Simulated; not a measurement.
# Magnetic order in a calculation of GdNi₂B₂C

GdNi₂B₂C, tetragonal, space group I4/mmm (No. 139). Collinear spins, PBEsol+U. Arrows show the moments; their direction in space is only a way to draw them. Other atoms are drawn small. Thin lines mark a cell that repeats in the calculation.

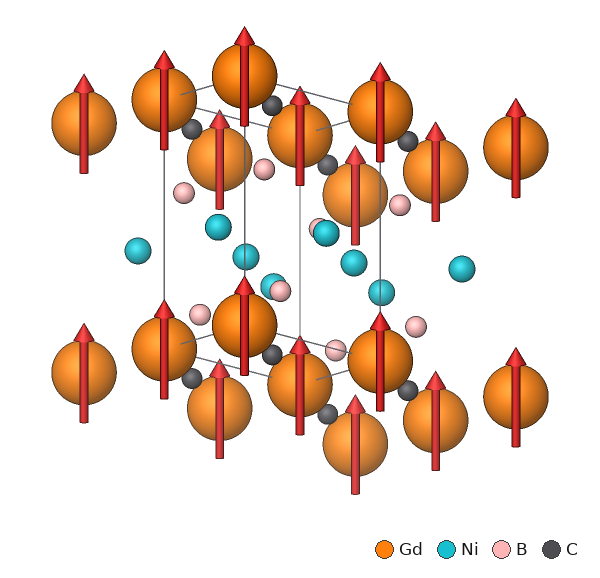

The Gd atoms carry 6.95 μB each, as the program attributes them to the atoms. The cell that ran holds one such atom, so the moments of all Gd atoms are parallel by construction. Whether this order is the lowest in energy takes runs of other orders to tell.

Cost of the run (SCF, PBEsol+U, spin-polarised, GdNi2B2C, 6 atoms, k-mesh 14×14×14, cutoff 420 eV): 62 s of wall time on 4 threads of Arm Neoverse V2, shared host.
